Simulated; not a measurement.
Below: the absorbance of the free sheet against photon energy of InSe (model structure).

Computed with an electronic-structure code: DFT, PBE, plane-wave PAW, default files, scalar-relativistic, independent-particle optical response without local fields. Settings: response mesh 24×24×1, line width 0.1 eV, cutoff 420 eV, fixed occupations, geometry relaxed. Values taken over the cell's volume include its vacuum. The atoms keep their fractional positions in the strained cell; they aren't relaxed. Excitons and phonon-assisted transitions are missing, and so are local fields; PBE gaps are as a rule too small, which pulls the onset down and the polarisability up.

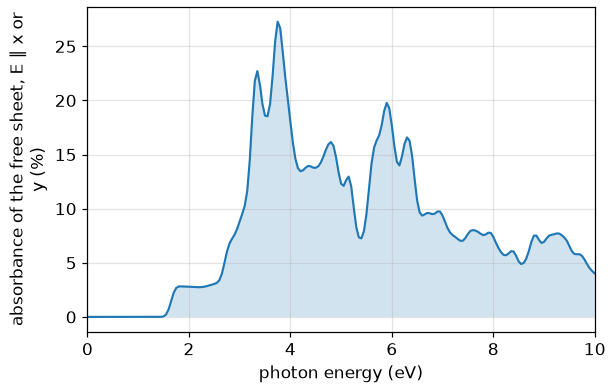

Absorbance of the free sheet, E ∥ x or y, plotted against photon energy.

**Question.** Read off the main features.

The most distinct maxima of the absorbance of the free sheet, E ∥ x or y lie at 3.35, 3.75 and 5.90 eV, the highest at 3.75 eV. It passes 3 % of its top at 1.65 eV. Light drives vertical transitions, so the absorption sets in only above the least direct gap, 1.06 eV, apart from the broadening.

The run (SCF and optical response, PBE, InSe, 4 atoms, k-mesh 12×12×1, cutoff 420 eV, dense mesh 24×24×1) took 99 s on 4 threads of Intel Xeon Platinum 8259CL at 2.50GHz (Skylake/Cascade Lake), shared host.

[Hosts, paths, dates, database ids (printed as entryN), source tags and the programs' standing remarks are cut or masked in the printed files.]
